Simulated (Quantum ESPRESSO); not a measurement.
# ZrBr: electron bands

A single layer of ZrBr with an oblique cell, 6.0 Å from its lowest to its highest nuclei; a = 3.531 Å in the plane. These bands were computed with PBEsol and spin–orbit coupling in Quantum ESPRESSO (a plane-wave cutoff of 898 eV and 12 × 12 × 1 k-points). Zero is the Fermi level.

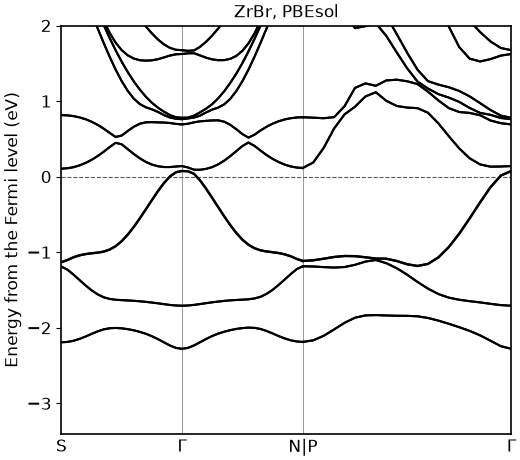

One band crosses the Fermi level on these lines, each for both spins, so there is no gap. It runs from −1.18 eV between Γ and P (about 45 % of the way from Γ) to 0.07 eV at Γ.

Wall times in the study that this comes from, which may hold more runs than are used here (Quantum ESPRESSO's pw.x, PBEsol, spin-orbit, ZrBr, 4 atoms, cutoff 898 eV), all on 8 MPI ranks of Arm Neoverse N1, shared host:

| run | k-mesh | wall time |
| --- | --- | --- |
| SCF | 12×12×1 | 16 min |
| bands at fixed density | – | 8.2 min |

Each time is that of one step. Some steps read the files of earlier runs, which need not all be listed here.

[This study's Quantum ESPRESSO runs used version 7.5.]
